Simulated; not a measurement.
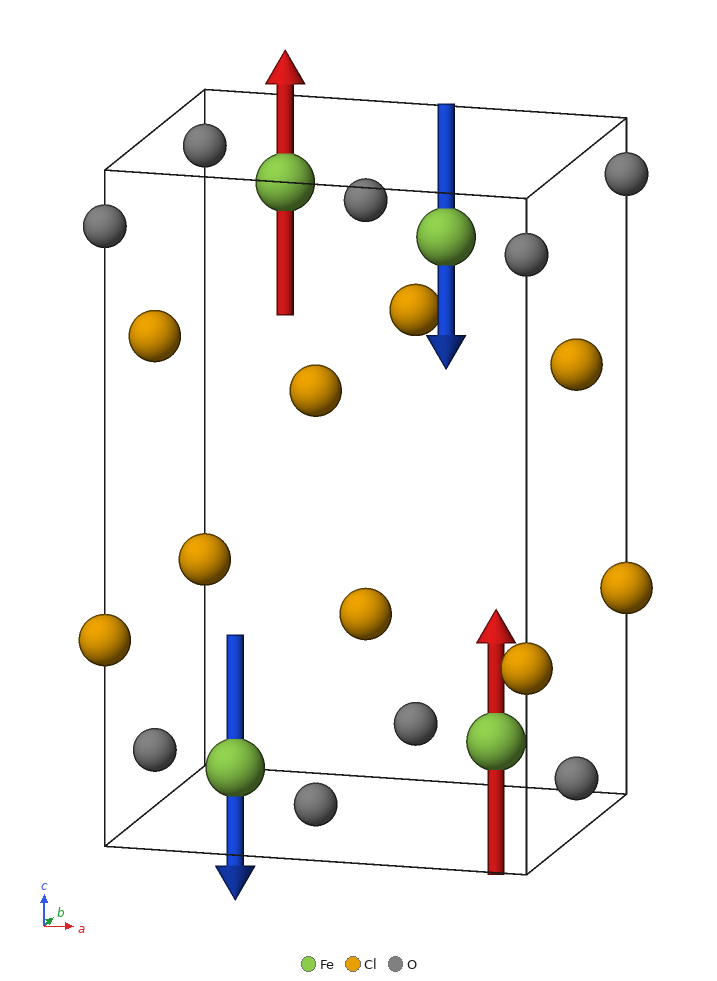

An orthographic spheres-only view of the structure, slightly off an axis. The cell (the run's own, in a reduced setting) is drawn as a box. Arrows are the site magnetic moments above 0.25 μB (those induced on non-metal atoms are left out); longer means larger, and red and blue are up and down (without spin-orbit coupling the axis itself is arbitrary).

This is the lowest state found for FeClO. Level of theory and settings: DFT, PAW plane waves, r2SCAN, plane-wave cutoff 500 eV, k-points about 0.32 Å⁻¹ apart, Fermi-Dirac smearing of 0.1 eV, collinear spins.

Q: What order do the moments form, and how large are they?

A: Antiferromagnetic (within this cell). Site moments: 2 Fe +3.6 μB and 2 Fe −3.6 μB. The net spin moment of the whole cell is 0.0 μB.

This is a structure as deposited in the Crystallography Open Database, scaled to 96.4 % of the listed volume, not relaxed. It was run through an electronic-structure code as a DFT input.

At this level of theory the cell isn't at rest (compressed, at 15 GPa), so its distances can differ from those at equilibrium, the more so the softer the solid, and its magnetic state may change on relaxation.

Time and hardware: the run behind this (12 atoms in its input) took 3.7 min (wall time) on 2 threads (processor not recorded). The program was a development build.
